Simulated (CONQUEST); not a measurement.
Single-point calculation of Ru

The run: single-point calculation of Ru (P6₃/mmc, 4 atoms in the cell). Method and program: Kohn-Sham DFT of a periodic cell, PBE, PseudoDojo NC PBE, no spin polarisation (CONQUEST 1.3).

The structure derives from an entry of the Crystallography Open Database.

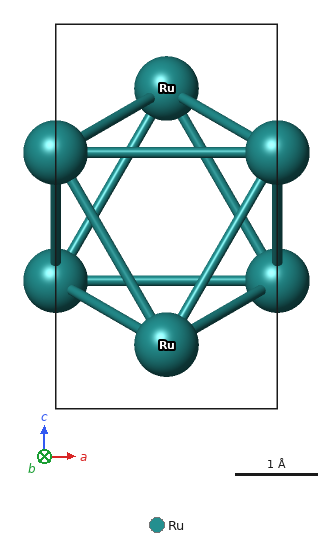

The structure as given in the input (ball-and-stick view of the cell of the calculation, along the b axis).

### Input
```
IO.Title Ru
IO.Coordinates coords.dat
IO.FractionalAtomicCoords T
IO.Iprint 2
IO.Iprint_init 1
General.NumberOfSpecies 1
General.PseudopotentialType hamann
AtomMove.TypeOfRun static
AtomMove.FullStress T
Grid.GridCutoff 120
DM.SolutionMethod diagon
Diag.MPMesh T
Diag.GammaCentred T
Diag.MPMeshX 10
Diag.MPMeshY 6
Diag.MPMeshZ 6
Diag.kT 0.00183747
minE.SCTolerance 1e-6
SC.MaxIters 100
IO.AtomChargeOutput T
IO.DumpChargeDensity T
IO.DumpESPot T
%block ChemicalSpeciesLabel
1 101.070 Ru
%endblock
```

Command:
```bash
OMP_NUM_THREADS=1 Conquest
```

### Log
```
Simulation cell dimensions:     5.1132 a0 x     8.0916 a0 x     8.8564 a0

      Atomic coordinates (a0)
         Atom         X         Y         Z  Species
            1    0.0000    6.0687    2.9521        1
            2    2.5566    6.0687    7.3803        1
            3    0.0000    2.0229    5.9042        1
            4    2.5566    2.0229    1.4761        1

         Monkhorst-Pack mesh:  10 x   6 x   6 gamma-centred
        This calculation includes non-local pseudopotentials,
         with a maximum core radius of      7.92748506

    Job title: Ru
    Job to be run: static calculation

    Ground state search:
      Support functions represented with PAO basis
      1:1 PAO to SF mapping
      Non-spin-polarised electrons
      Solving for the K matrix using diagonalisation
      Using Fermi-Dirac smearing

    Integration grid size:     32 x   40 x   48

    Integration grid spacing:  0.160 a0 x 0.202 a0 x 0.185 a0

    Number of species:  1
    --------------------------------------------------------
    |   #  mass (au)  Charge (e)  SF Rad (a0)  NSF  Label  |
    --------------------------------------------------------
    |   1    101.070      16.000        8.294   19  Ru     |
    --------------------------------------------------------
          SCF tolerance:                 0.00000100
          SCF iterations:               100

    The functional used will be GGA PBE96

           radial cut-off to be used is taken to be max PAO cut-off radius for this species:    7.927485

           greatest ang. mom. for making density from PAOs:  2
    Minimum blocs/proc is      960. Maximum blocs/proc is      960
    set_atom_dens: In set_atomic_density, electrons :      64.000000000000
 matrix_size & matrix_size_padH =           76          76

    Screened ion int: energy:    -318.033309927781 Ha

    new_SC_potl: Starting.  Tolerance:  0.10000E-05

    PulayMixSC: Starting Pulay mixing, A_up =  0.500 A_dn =  0.500
    PulayMixSC: Spin non-polarised calculation.
          Harris-Foulkes Energy            :      -404.368096002478637 Ha
          GroundState Energy (E-(1/2)TS)   :      -404.368544556405254 Ha
          Free Energy (E-TS)               :      -404.368993110331814 Ha
          DFT Total Energy                 :      -404.189184933273054 Ha
          Total number of electrons        :        63.999999999998948
    PulayMixSC: Pulay iteration     1 residual:              0.36462E-02
          Harris-Foulkes Energy            :      -404.277192440570673 Ha
          GroundState Energy (E-(1/2)TS)   :      -404.277753841884532 Ha
          Free Energy (E-TS)               :      -404.278315243198449 Ha
          DFT Total Energy                 :      -404.276707025601013 Ha
          Total number of electrons        :        64.000030552505621
    PulayMixSC: Pulay iteration     2 residual:              0.55290E-03
          Harris-Foulkes Energy            :      -404.276835345835821 Ha
          GroundState Energy (E-(1/2)TS)   :      -404.277397879326656 Ha
          Free Energy (E-TS)               :      -404.277960412817549 Ha
          DFT Total Energy                 :      -404.276747499600106 Ha
          Total number of electrons        :        64.000052811967777
    PulayMixSC: Pulay iteration     3 residual:              0.25131E-03
          Harris-Foulkes Energy            :      -404.276753825231594 Ha
          GroundState Energy (E-(1/2)TS)   :      -404.277316465758020 Ha
          Free Energy (E-TS)               :      -404.277879106284445 Ha
          DFT Total Energy                 :      -404.276753723155423 Ha
          Total number of electrons        :        64.000070055782885
    PulayMixSC: Pulay iteration     4 residual:              0.61059E-05
          Harris-Foulkes Energy            :      -404.276753796267144 Ha
          GroundState Energy (E-(1/2)TS)   :      -404.277316360286875 Ha
          Free Energy (E-TS)               :      -404.277878924306606 Ha
          DFT Total Energy                 :      -404.276753797642016 Ha
          Total number of electrons        :        64.000071213331609
    PulayMixSC: Pulay iteration     5 residual:              0.16105E-05
          Harris-Foulkes Energy            :      -404.276753411903599 Ha
          GroundState Energy (E-(1/2)TS)   :      -404.277315987424856 Ha
          Free Energy (E-TS)               :      -404.277878562946057 Ha
          DFT Total Energy                 :      -404.276753411853974 Ha
          Total number of electrons        :        64.000071263472250
    PulayMixSC: Pulay iteration     6 residual:              0.76754E-07
    PulayMixSC: Reached SCF tolerance of  0.76754E-07 after      6 iterations
      | Number of electrons      =        64.000071
      |* band energy as 2Tr[K.H] =       -77.847465275406748 Ha
      |  screened ion-ion energy =      -318.033309927780692 Ha
      |  Ha correction           =         3.797857206293219 Ha
      |  XC correction           =       -12.193833358705056 Ha
      | GS Energy as E-(1/2)TS   =      -404.277315987424856 Ha
      | Free Energy as E-TS      =      -404.277878562946057 Ha
      |* Harris-Foulkes energy   =      -404.276753411903599 Ha
      |* DFT total energy        =      -404.276753411853974 Ha
      |  estimated accuracy      =        -0.000000000049624 Ha

    force: Forces on atoms (Ha/a0)
    force:  Atom   X              Y              Z
    force:     1  -0.0000000000   0.0000000000  -0.0004302695
    force:     2   0.0000000000   0.0000000000  -0.0004302693
    force:     3   0.0000000000  -0.0000000000   0.0004302693
    force:     4  -0.0000000000   0.0000000000   0.0004302696

    force: Maximum force :        0.00043027(Ha/a0) on atom         4 in z direction
    force: Force Residual:        0.00043027 Ha/a0
    force: Total stress:         -9.15758631     0.00000000     0.00000000 GPa
                             0.00000000    -9.28595948     0.00000000
                             0.00000000     0.00000000   -10.29331954
    force: Average pressure:      9.57895511 GPa

    force: Finished force
    get_E_and_F: Change in energy during last step of electronic optimisation:  0.38436E-06

    BIBLIOGRAPHY: Please consider citing the following references in the conquest.bib file

    CONQUEST:         Bowler2002pt, Miyazaki2004, Nakata2020
    Basis:            Bowler2019
    DM:               Bowler:2006xr
    Pseudopotentials: Hamann2013, Bowler2019
    XC functional:    Perdew1996
```

### Key numbers

| quantity | value |
| --- | --- |
| outcome | converged |
| space group (tolerance 0.01 Å) | P6₃/mmc (194) |
| electrons treated | 64 |
| free energy | −11000.9615 eV |
| Fermi energy | −6.230 eV |
| gap on the k-point mesh | none (metallic) |
| pressure | 9.58 GPa |
| largest force (length of the vector) | 0.022 eV/Å |
| hardware | 1 thread of Intel Xeon (Granite Rapids), 64 GiB of memory available, shared host |
| wall time | 2.7 min |
| peak memory | 1.2 GiB |

The cell is under a pressure of 9.6 GPa at this level, so it is not at its equilibrium volume.
